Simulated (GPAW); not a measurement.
## Dielectric function and optical constants of CdS (Greenockite)

Wanted: where CdS (Greenockite) starts to absorb, how strongly, and its refractive index. The cell comes from an older database entry, whose edges can differ from later determinations, mostly by under a per cent.

Method: DFT, LDA, plane-wave PAW (GPAW data sets), scalar-relativistic, RPA, optical limit, in GPAW 26.7.0.

The database entry behind the starting cell differs from later determinations by our own check (about 0.35 % long), so it need not match the best structure at ambient conditions.

## 1. Starting point

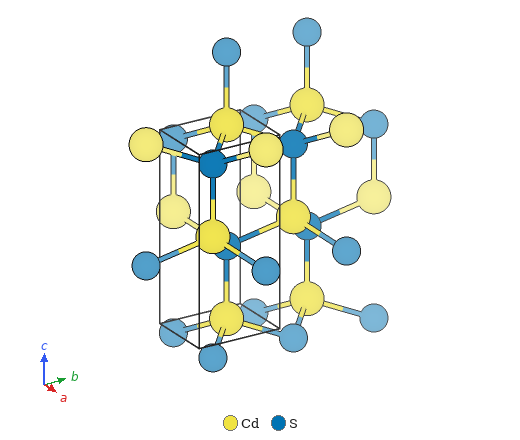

The starting structure, seen slightly off an axis (cadmium yellow, sulfur blue). 1×2×1 cells are drawn. Some periodic images of atoms are drawn too.

As a file:

```cif
data_structure
_symmetry_space_group_name_H-M 'P6_3mc'
_symmetry_Int_Tables_number 186
_cell_length_a 4.1500
_cell_length_b 4.1500
_cell_length_c 6.7370
_cell_angle_alpha 90.000
_cell_angle_beta 90.000
_cell_angle_gamma 120.000
_cell_volume 100.48
loop_
_atom_site_label
_atom_site_type_symbol
_atom_site_symmetry_multiplicity
_atom_site_Wyckoff_symbol
_atom_site_fract_x
_atom_site_fract_y
_atom_site_fract_z
_atom_site_occupancy
Cd1 Cd 2 b 0.66667 0.33333 0.50000 1
S1 S 2 b 0.66667 0.33333 0.87500 1
```

## 2. Bands for the response

At the fixed density, many empty bands are solved on the mesh of the response, since the spectrum sums over them.

This step: DFT, LDA, plane-wave PAW (GPAW data sets), scalar-relativistic, bands at fixed density (GPAW 26.7.0).

The input, nscf.py:

```python
from ase.dft.bandgap import bandgap
from gpaw import GPAW, FermiDirac

calc = GPAW('gs.gpw').fixed_density(kpts={'size': (9, 9, 5), 'gamma': True}, nbands=70, convergence={'bands': 64},
                                    occupations=FermiDirac(0.001), txt='nscf.txt')
print('gap (eV)', bandgap(calc, output=None)[0])
print('direct gap (eV)', bandgap(calc, direct=True, output=None)[0])
print('top band over the Fermi level (eV)', min(calc.get_eigenvalues(kpt=k)[63] for k in range(len(calc.get_ibz_k_points()))) - calc.get_fermi_level())
calc.write('full.gpw', mode='all')
```

Launch:

```console
> OMP_NUM_THREADS=1 python nscf.py
```

Numbers of over 12 decimals in the logs are rounded to 6 here.

The log of the run:

```text
Diagonalizing LCAO Hamiltonian
Converting LCAO to pw mode
convergence criteria:
- Maximum integral of absolute [eigenst]ate change: 4e-08 eV^2 / valence electron
maximum number of iterations: 150

SCF iterations
|iter     |      energy | eigst |  dens |
|iter:   1||             | +3.55 |       |
|iter:   2||             | +2.29 |       |
|iter:   3||             | +1.19 |       |
|iter:   4||             | +0.17 |       |
|iter:   5||             | -0.59 |       |
|iter:   6||             | -1.16 |       |
|iter:   7||             | -1.70 |       |
|iter:   8||             | -2.25 |       |
|iter:   9||             | -2.80 |       |
|iter:  10||             | -3.37 |       |
|iter:  11||             | -3.93 |       |
|iter:  12||             | -4.53 |       |
|iter:  13||             | -5.12 |       |
|iter:  14||             | -5.73 |       |
|iter:  15||             | -6.33 |       |
|iter:  16||             | -6.89 |       |
|iter:  17||             | -7.29 |       |
|iter:  18||             | -7.56c|       |
SCF steps: 18
  __  _  _
 | _ |_)|_||  |
 |__||  | ||/\| - 26.7.0

Versions:
  Python: 3.12.14
  ASE:    3.29.0
  Numpy:  2.5.5
  Scipy:  1.18.1
  Libxc:  7.0.0

Input parameters:
  mode=PW(ecut=500.0),
  convergence={'bands': 64},
  gpts=array([24, 24, 35]),
  kpts=MonkhorstPack(size=(9, 9, 5), gamma=True),
  maxiter=150,
  nbands=70,
  occupations=Occupations(name='fermi-dirac', width=0.001, fixmagmom=False),
  parallel={},
  xc=XC(name='LDA')

--- standard output ---
gap (eV) 0.894334
direct gap (eV) 0.894334
top band over the Fermi level (eV) 27.658419
```

Run time: 5.4 min. Hardware: 1 thread of Arm Neoverse V1, shared host; peak memory 0.34 GiB.

Numbers from this step:

```
gap on the k-mesh      : 0.8943 eV
direct gap on the mesh : 0.8943 eV
```

## 3. Dielectric function, RPA

Local fields let the induced charge screen the field inside the cell, which as a rule lowers ε, most along directions where the density is uneven.

This step: DFT, LDA, plane-wave PAW (GPAW data sets), scalar-relativistic, RPA, optical limit (GPAW 26.7.0).

The input, df.py:

```python
from gpaw.response.df import DielectricFunction

df = DielectricFunction('full.gpw', frequencies={'type': 'nonlinear', 'domega0': 0.03, 'omega2': 8},
                        ecut=50,
                        eta=0.15,
                        nbands=64,
                        txt='df.txt')
for direction in ['x', 'z']:
    df.get_dielectric_function(xc='RPA', direction=direction, filename=f'df_{direction}.csv')
```

Launch:

```console
> OMP_NUM_THREADS=1 python df.py
```

The log of the run:

```text
Using integrator: PointIntegrator
NonLinearFrequencyDescriptor(from 0.000 to 43.870 eV, 448 points)
Nonperiodic BCs:  [False False False]
Using integrator: PointIntegrator
NonLinearFrequencyDescriptor(from 0.000 to 43.870 eV, 448 points)
Nonperiodic BCs:  [False False False]

Calculating chi0 body with:
    Ground state adapter containing:
    Number of spins: 1
    Number of kpoints: 405
    Number of irreducible kpoints: 50
    Number of completely occupied states: 18
    Number of partially occupied states: 18

    Linear response parametrization:
    q_c: [0.0, 0.0, 0.0]
    Number of frequency points: 448
    Planewave cutoff: 50.0
    Number of bands: 64
    Number of planewaves: 97
    Broadening (eta): 0.15

Integrating chi0 body.

Symmetries of q_c:
    Direct symmetries (Uq -> q): 6
    Indirect symmetries (TUq -> q): 6
In total 12 allowed symmetries.

50 groups of equivalent kpoints. 87.654321% reduction.

Integral kind: spectral function

Calculating chi0 optical extensions with:
    Ground state adapter containing:
    Number of spins: 1
    Number of kpoints: 405
    Number of irreducible kpoints: 50
    Number of completely occupied states: 18
    Number of partially occupied states: 18

    Linear response parametrization:
    Number of frequency points: 448
    Planewave cutoff: 50.0
    Number of bands: 64
    Number of planewaves: 97
    Broadening (eta): 0.15
Integrating chi0 head and wings.

Symmetries of q_c:
    Direct symmetries (Uq -> q): 6
    Indirect symmetries (TUq -> q): 6
In total 12 allowed symmetries.

50 groups of equivalent kpoints. 87.654321% reduction.

Integral kind: spectral function wings
```

Elapsed: 63 s, on 1 thread; peak memory 0.44 GiB.

Numbers from this step:

| Item | Value |
| --- | --- |
| electronic dielectric constant ε∞, mean over x, y and z (by symmetry where fewer were run) | 6.715 |

The Im ε has structure finer than the step of the table below, so its rows give means over 1 eV, whole bins alone (the curve runs from 0 to 14.0 eV). Peaks (eV: height): E ∥ x 1.7: 2.62, 3.2: 3.92, 3.9: 6.43, 4.9: 6.30, 5.5: 5.58, 6.3: 5.74, 7.8: 5.43; E ∥ z 0.9: 2.42, 1.8: 3.27, 3.1: 3.43, 4.4: 8.96, 6.7: 5.80, 7.8: 6.08.

Sum at mesh points, not converged in k; values under the direct gap are tails of Lorentzian lines. The Im ε by photon energy; means over each step:

```csv
photon energy (eV),E ∥ x,E ∥ z
1,1.12,1.12
2,1.89,1.90
3,2.72,2.60
4,5.01,5.50
5,5.51,6.02
6,5.10,4.49
7,4.73,4.90
8,4.54,4.84
9,2.72,2.60
10,1.89,1.95
11,1.54,1.51
12,1.14,1.00
13,0.892,0.923
```

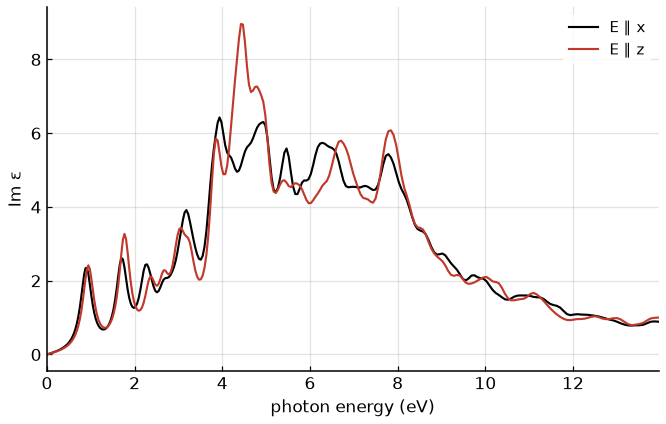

Im ε, plotted against photon energy.

The reflectivity at normal incidence has structure finer than the step of the table below, so its rows give means over 1 eV, whole bins alone (the curve runs from 0 to 14.0 eV). Peaks (eV: height): E ∥ x 3.9: 28.6, 5.0: 28.4, 5.5: 26.3, 6.6: 28.9, 8.3: 35.8, 10.1: 30.9, 11.8: 26.6; E ∥ z 1.7: 23.1, 3.0: 23.0, 4.5: 34.4, 6.9: 29.6, 8.3: 38.5, 10.4: 31.5, 11.5: 30.4.

Sum at mesh points, not converged in k. Reflectivity at normal incidence against photon energy; means over each step:

```
photon energy (eV)  E ∥ x (%)  E ∥ z (%)
                 1       19.7       20.1
                 2       19.8       20.0
                 3       21.5       21.1
                 4       25.6       28.2
                 5       25.6       28.2
                 6       24.8       22.5
                 7       26.4       26.7
                 8       32.5       34.0
                 9       32.9       34.6
                10       28.8       28.1
                11       23.9       26.5
                12       23.1       22.7
                13       18.6       16.2
```

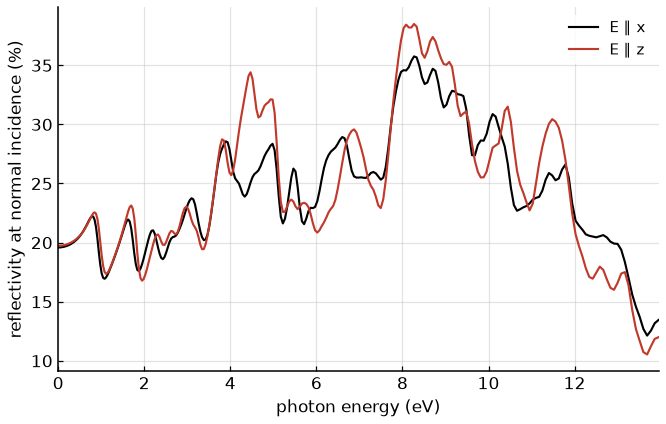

Reflectivity at normal incidence, plotted against photon energy.

The Im ε, E ∥ x has structure finer than the step of the table below, so its rows give means over 0.5 eV, whole bins alone (the curve runs from 0 to 14.0 eV). Peaks (eV: height): without local fields 0.91: 2.33, 1.70: 2.64, 3.18: 4.13, 3.94: 7.01, 4.93: 7.19, 5.47: 6.77, 6.23: 8.49; with local fields 1.70: 2.62, 3.18: 3.92, 3.94: 6.43, 4.93: 6.30, 5.47: 5.58, 6.28: 5.74, 7.79: 5.43.

Sum at mesh points, not converged in k; values under the direct gap are tails of Lorentzian lines. The Im ε, E ∥ x by photon energy; means over each step:

```csv
photon energy (eV),without local fields,with local fields
0.5,0.436,0.435
1.0,1.50,1.50
1.5,1.43,1.41
2.0,1.76,1.73
2.5,2.06,2.00
3.0,3.17,2.98
3.5,3.54,3.22
4.0,6.27,5.74
4.5,6.06,5.41
5.0,6.41,5.61
5.5,6.02,4.90
6.0,7.19,5.02
6.5,7.88,5.48
7.0,6.76,4.56
7.5,6.85,4.72
8.0,5.11,4.80
8.5,3.43,3.43
9.0,2.69,2.69
9.5,2.19,2.16
10.0,1.92,1.95
10.5,1.67,1.55
11.0,1.63,1.58
11.5,1.24,1.38
12.0,1.00,1.10
12.5,1.01,1.04
13.0,0.896,0.883
13.5,0.874,0.807
```

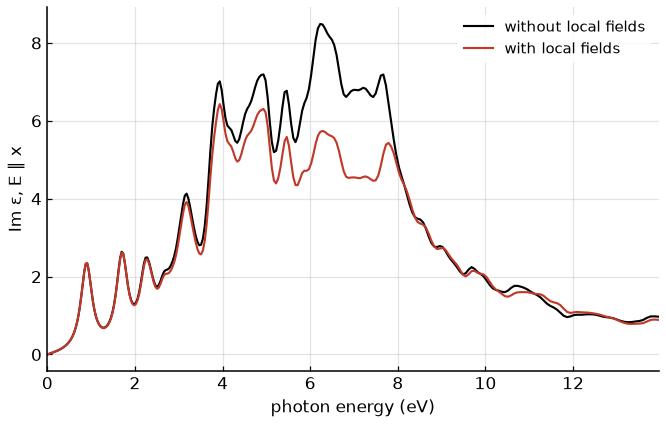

Im ε, E ∥ x, plotted against photon energy.

The loss function −Im 1/ε at q → 0 has structure finer than the step of the table below, so its rows give means over 1 eV, whole bins alone (the curve runs from 0 to 14.0 eV). Peaks (eV: height): E ∥ x 13.3: 1.27; E ∥ z 13.3: 1.23.

Sum at mesh points, not converged in k; values under the direct gap are tails of Lorentzian lines. Table of loss function −Im 1/ε at q → 0 by energy loss; means over each step:

```
energy loss (eV)   E ∥ x   E ∥ z
               1  0.0258  0.0247
               2  0.0442  0.0437
               3  0.0549  0.0543
               4  0.0846  0.0625
               5   0.136   0.154
               6   0.160   0.179
               7   0.205   0.197
               8   0.214   0.196
               9   0.333   0.336
              10   0.484   0.471
              11   0.621   0.606
              12   0.839   0.944
              13    1.12    1.08
```

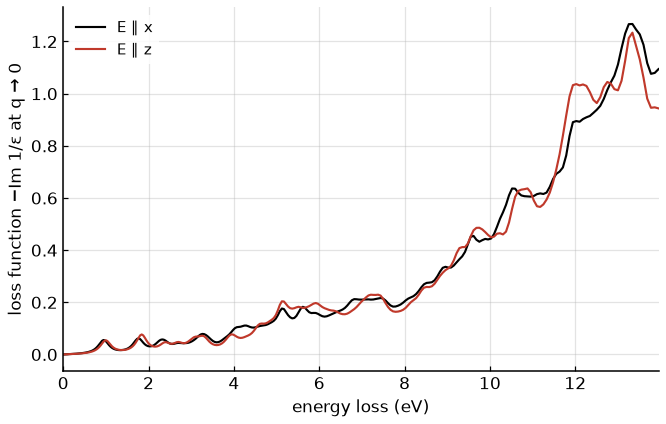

Loss function −Im 1/ε at q → 0, plotted against energy loss.

From ε follow the optical constants at some laser and lamp lines:

```csv
wavelength (nm),n x,k x,R (%) x,1/α x,n z,k z,R (%) z,1/α z
1550,2.74,0.316,22.2,389 nm,2.77,0.237,22.4,520 nm
633,2.46,0.260,18.3,193 nm,2.33,0.343,16.8,147 nm
450,2.60,0.401,20.7,89 nm,2.60,0.423,20.8,85 nm
405,2.73,0.618,23.6,52 nm,2.60,0.658,22.4,49 nm
308,2.50,1.193,26.9,21 nm,2.72,0.898,25.7,27 nm
248,2.12,1.438,28.2,14 nm,1.89,1.647,31.7,12 nm
193,1.93,1.461,28.0,11 nm,2.00,1.205,23.4,13 nm
```

Below the direct gap, k and the depth come from the tails of the Lorentzian lines, not from transitions.

Rows near the edge hang on the gap, which this functional as a rule makes too small, and phonon-assisted absorption is left out.

## 4. Outcome

| Quantity | Value |
| --- | --- |
| electronic dielectric constant ε∞, mean over x, y and z (by symmetry where fewer were run) (RPA) | 6.71 |

What this shows: At this level (LDA, RPA) CdS has a mean ε∞ = 6.71 and n = 2.74 at 1550 nm (E ∥ x). On the mesh the gap is 0.89 eV and the least direct gap 0.89 eV. Local fields change the static value along x from 7.37 to 6.70 (-9 %). The static values by axis are 6.70 (x), 6.75 (z). Excitons and phonon-assisted transitions are missing; LDA gaps are as a rule too small, which pulls the onset down and ε∞ up. In this version of GPAW the matrix elements of the optical limit are incomplete, which can lower ε − 1 by up to a tenth where first-row anions or d states rule, and shift it by more in d metals. The sum runs over mesh points 0.19 Å⁻¹ apart with no interpolation, so peaks are partly noise of the mesh; over so small a direct gap single mesh points weigh heavily, so ε∞, n and their changes from run to run can be far off.

[Machine, clock and banner lines and Python warnings are left out of the logs.]

[Logs are printed without paths, hosts, clocks, repeated set-up lines and the standing remarks that a program may print on its own settings, such as how far it seeks lower states.]

[Hosts, paths, dates, database ids (printed as entryN), source tags and the programs' standing remarks are cut or masked in the printed files.]
